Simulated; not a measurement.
# Energy of Nb2O5 along a shift of atoms along one path

System: Nb2O5 (Cm, 7 atoms in the cell).
Method: DFT PBE, scalar-relativistic, plane waves, PAW, PAW set soft_1, no spin polarisation.

The 9 runs differ only in the geometry, by a shift of atoms along one path in a fixed cell. The shift s is measured from run 5: Nb1 moves along the Cartesian direction (0.04, 0.00, −1.00), and Nb2, O3, O4, O6 and O7 with it in fixed proportion. The structure derives from a Materials Project entry.

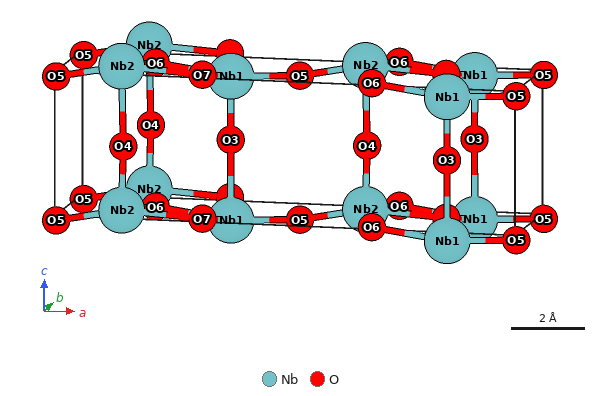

Figure 1. The structure of run 5 (ball-and-stick view of the cell 2 times as large as that of the calculation, set on its symmetry axes, seen slightly off an axis; atoms are numbered from 1 in the order of the input).

**Input of run 5**
```yaml
crystal:
  lattice:
    - [6.4872092579, -1.9221783285, 0.0107157237]
    - [6.4872092579, 1.9221783285, 0.0107157237]
    - [-0.0520718738, 0.0, 4.0283885796]
  atoms:
    - { symbol: Nb, position: [0.8526201536, 0.8526201536, 0.9419284123] }
    - { symbol: Nb, position: [0.145071299, 0.145071299, 0.0572610789] }
    - { symbol: O, position: [0.8522027277, 0.8522027277, 0.5006057858] }
    - { symbol: O, position: [0.1487568681, 0.1487568681, 0.5006686541] }
    - { symbol: O, position: [0.0027901159, 0.0027901159, -0.0334675021] }
    - { symbol: O, position: [0.6890441916, 0.6890441916, 0.0142316734] }
    - { symbol: O, position: [0.3206118575, 0.3206118575, 1.0226680226] }
basis:
  ecutwfc: 520.0
kpoints:
  mp_grid: { grid: [8, 8, 8] }
hamiltonian:
  xc: pbe
  pseudopotentials: { kind: paw, paw: { folder: soft_1 } }
scf:
  occupations: { method: gaussian, width: 0.05 }
output:
  forces: true
  stress: true
  eigenvalues: true
```

Command:
```bash
dft run input.yaml --threads 4 --pin off --max-ram 8192MiB --backend cpu --events-out ev --progress --plain --runs-dir out
```

Run 3 differs from it as follows:
```diff
-    - { symbol: Nb, position: [0.8526201536, 0.8526201536, 0.9419284123] }
-    - { symbol: Nb, position: [0.145071299, 0.145071299, 0.0572610789] }
-    - { symbol: O, position: [0.8522027277, 0.8522027277, 0.5006057858] }
-    - { symbol: O, position: [0.1487568681, 0.1487568681, 0.5006686541] }
+    - { symbol: Nb, position: [0.8524492202, 0.8524492202, 0.9619706236] }
+    - { symbol: Nb, position: [0.1452422324, 0.1452422324, 0.0372188676] }
+    - { symbol: O, position: [0.8509181497, 0.8509181497, 0.5184205575] }
+    - { symbol: O, position: [0.1500414461, 0.1500414461, 0.4828538824] }
-    - { symbol: O, position: [0.6890441916, 0.6890441916, 0.0142316734] }
-    - { symbol: O, position: [0.3206118575, 0.3206118575, 1.0226680226] }
+    - { symbol: O, position: [0.6881459428, 0.6881459428, -0.0019647613] }
+    - { symbol: O, position: [0.3215101063, 0.3215101063, 1.0388644573] }
```

**Results, with one run withheld**

| run | shift s of Nb1 (Å) | free energy per atom, from the lowest run given (meV) | pressure (GPa) | gap on the mesh (eV) | force along the path (eV/Å) |
| --- | --- | --- | --- | --- | --- |
| 1 | −0.1616 | 29.69 | 0.54 | 2.24 | 2.036 |
| 2 | −0.1212 | 19.02 | 0.57 | 2.26 | 1.659 |
| 3 | −0.0808 | ? | ? | ? | ? |
| 4 | −0.0404 | 4.46 | 0.39 | 2.28 | 0.847 |
| 5 | 0.0000 | 0.86 | 0.18 | 2.29 | 0.393 |
| 6 | 0.0404 | 0.00 | −0.10 | 2.30 | −0.103 |
| 7 | 0.0808 | 2.14 | −0.44 | 2.30 | −0.648 |
| 8 | 0.1212 | 7.58 | −0.84 | 2.29 | −1.244 |
| 9 | 0.1616 | 16.60 | −1.27 | 2.28 | −1.891 |

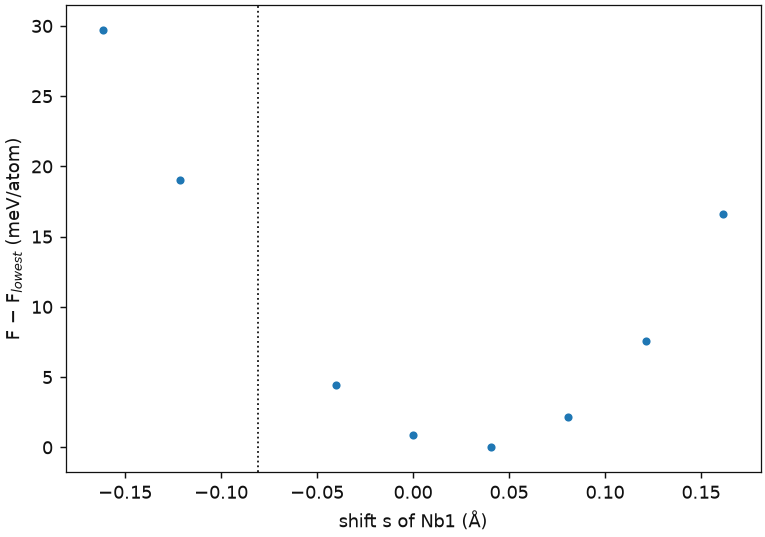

Figure 2. Free energy per atom of the runs given; the dotted line marks run 3.

What should run 3 give?

A cubic polynomial in the coordinate, fitted to the 8 runs given, misses them by at most 0.08 meV per atom. With x = s − 0.0101, it reads F = 0.33973 − 38.749 x + 871.79 x² + 601.47 x³ (meV per atom). At run 3 it gives 10.61 meV per atom, and the run itself gives 10.57. The slope of the fit gives a force −dF/ds of 1.276 eV/Å along the path (summed over the atoms that move), and the printed forces give 1.266 eV/Å. The fit has its minimum at s = 0.0318 Å. The gap on the mesh lies between 2.24 eV (run 1) and 2.30 eV (run 7); run 3 has 2.27 eV. These are gaps of this functional on this mesh, which can miss the band edges; they aren't the measured gap.

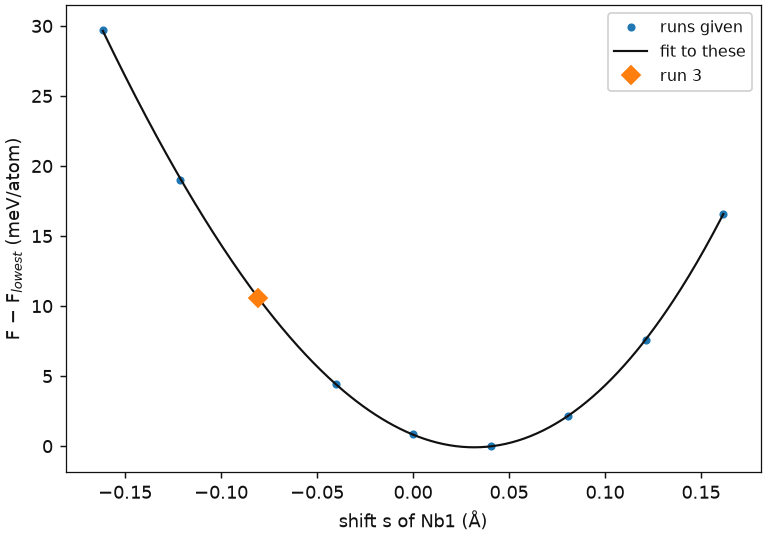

Figure 3. The fit and the withheld run.

**Output, shortened to warnings, some set-up lines, iterations and results (run 3)**
```
Basis set: ecut = 520 eV, 2717 PW (Γ), exchange–correlation on 108×108×60 points (8 copies of the dense FFT grid, shifted against one another)
Symmetry: 2 space group operations
k-points: 150 of 512 (time reversal used)
Initial density: superposition of atomic densities (chi_scale 0.1, normalization cell, long waves kept (reshape's long-wave potential 0.04 eV rms))
[...]
SCF iter   1: F=—  HF=-11949.755712 eV  |F-HF|=—  |Δ(HF+E_count)|=         —  Δρ=9.63e-2  dr2=9.67e0  ethr=3.10e-3  ⟨swp⟩=6.1  Hψ=20690  notcnv=0
SCF iter   2: F=—  HF=-11948.110260 eV  |F-HF|=—  |Δ(HF+E_count)|=    1.65e0  Δρ=5.14e-2  dr2=1.38e0  ethr=3.10e-3  ⟨swp⟩=3.0  Hψ=11111  notcnv=0  defer=184
SCF iter   3: F=—  HF=-11947.949879 eV  |F-HF|=—  |Δ(HF+E_count)|=   1.60e-1  Δρ=2.30e-2  dr2=3.64e-1  ethr=2.46e-3  ⟨swp⟩=2.0  Hψ=8177  notcnv=0  defer=34
SCF iter   4: F=—  HF=-11947.970626 eV  |F-HF|=—  |Δ(HF+E_count)|=   2.07e-2  Δρ=1.39e-2  dr2=1.74e-1  ethr=6.50e-4  ⟨swp⟩=2.4  Hψ=8683  notcnv=0  defer=225
SCF iter   5: F=—  HF=-11947.948563 eV  |F-HF|=—  |Δ(HF+E_count)|=   2.21e-2  Δρ=2.62e-3  dr2=1.14e-2  ethr=3.10e-4  ⟨swp⟩=2.0  Hψ=7792  notcnv=0  defer=75
SCF iter   6: F=—  HF=-11947.954653 eV  |F-HF|=—  |Δ(HF+E_count)|=   6.09e-3  Δρ=1.63e-3  dr2=3.19e-3  ethr=2.04e-5  ⟨swp⟩=2.0  Hψ=7229  notcnv=0  defer=78
SCF iter   7: F=—  HF=-11947.955736 eV  |F-HF|=—  |Δ(HF+E_count)|=   1.08e-3  Δρ=8.98e-4  dr2=9.39e-4  ethr=5.70e-6  ⟨swp⟩=2.0  Hψ=7676  notcnv=0  defer=78
SCF iter   8: F=—  HF=-11947.955896 eV  |F-HF|=—  |Δ(HF+E_count)|=   1.60e-4  Δρ=2.74e-4  dr2=7.56e-5  ethr=1.68e-6  ⟨swp⟩=2.1  Hψ=7278  notcnv=0  defer=78
SCF iter   9: F=—  HF=-11947.955878 eV  |F-HF|=—  |Δ(HF+E_count)|=   1.77e-5  Δρ=1.75e-4  dr2=3.20e-5  ethr=1.35e-7  ⟨swp⟩=2.2  Hψ=8011  notcnv=0  defer=78
SCF iter  10: F=—  HF=-11947.955881 eV  |F-HF|=—  |Δ(HF+E_count)|=   3.50e-6  Δρ=9.04e-5  dr2=7.79e-6  ethr=5.71e-8  ⟨swp⟩=2.0  Hψ=7412  notcnv=0  defer=78
SCF iter  11: F=—  HF=-11947.955885 eV  |F-HF|=—  |Δ(HF+E_count)|=   3.27e-6  Δρ=2.31e-5  dr2=5.18e-7  ethr=1.39e-8  ⟨swp⟩=2.0  Hψ=6877  notcnv=0  defer=78
SCF iter  12: F=—  HF=-11947.955885 eV  |F-HF|=—  |Δ(HF+E_count)|=   5.78e-7  Δρ=1.25e-5  dr2=1.47e-7  ethr=1.79e-10  ⟨swp⟩=8.4  Hψ=22309  notcnv=0
SCF iter  13: F=-11947.955885 eV  HF=-11947.955885 eV  |F-HF|=8.31e-9  |Δ(HF+E_count)|=   1.02e-7  Δρ=3.27e-6  dr2=1.22e-8  ethr=1.79e-10  ⟨swp⟩=4.4  Hψ=17287  notcnv=0
SCF 1 converged in 13 iterations: F = -11947.955885 eV  dr2 = 1.22e-8
SCF converged after 13 iterations
Free energy (F): -11947.955885 eV
Harris-Foulkes:  -11947.955885 eV  (|F-HF|=8.31e-9)
Internal energy: -11947.955885 eV  (E = F + TS)
E sigma→0 (E₀):  -11947.955885 eV
Fermi energy:    7.201835 eV
--- Per-component energies (eV) ---
  E_band       = -498.727700
  E_kinetic    = 1583.198709
  E_local      = -4678.410495  (includes V_loc(G=0)·N_el)
  E_nonlocal   = 441.160042
  E_hartree    = 1728.921785
  E_xc         = -687.824419
  E_vxc        = -855.379014  (∫ρ·V_xc dr)
  E_paw        = -6974.014392  (= ΣΔE_a)
  E_vpaw       = -447.142084  (= ΣTr[D̂ρ^β])
  E_aug_tail   = 0.001082  (compensation charges beyond the density's cutoff)
  E_ewald      = -3360.988198
  E_smearing   = -0.000000  (= −TS)
  E_closure    = 0.000000  (closes the sum)
  Σ components = -11947.955885   (vs F -11947.955885, Δ=0.00e0)
--- Forces (eV/Å), atoms counted from 1 ---
  atom   1  Nb     0.51714013     0.00000000    -0.42416243
  atom   2  Nb     0.30135117    -0.00000000     0.51055670
  atom   3  O     -0.04387061     0.00000000    -0.08124294
  atom   4  O     -0.09779596    -0.00000000     0.11518568
  atom   5  O     -0.20663896    -0.00000000     0.59788213
  atom   6  O     -0.29392646     0.00000000    -0.26441898
  atom   7  O     -0.17627099     0.00000000    -0.45381281
  max |Σ_I F_I| component: 1.26e-5 eV/Å
--- Stress (GPa, compression-positive) ---
        3.281618       0.000000      -0.081797
        0.000000       1.164494       0.000000
       -0.081797       0.000000      -2.881443
  P = ⅓ Tr σ = 0.5216 GPa (5.216 kbar)
```

Timing: 9 timed runs behind this (PBE single point; inputs of 7 atoms) took 14 to 17 s of wall time each (median 16 s), on 4 threads of Arm Neoverse V2. The hosts were shared, so the times are rough. The program was a development build.
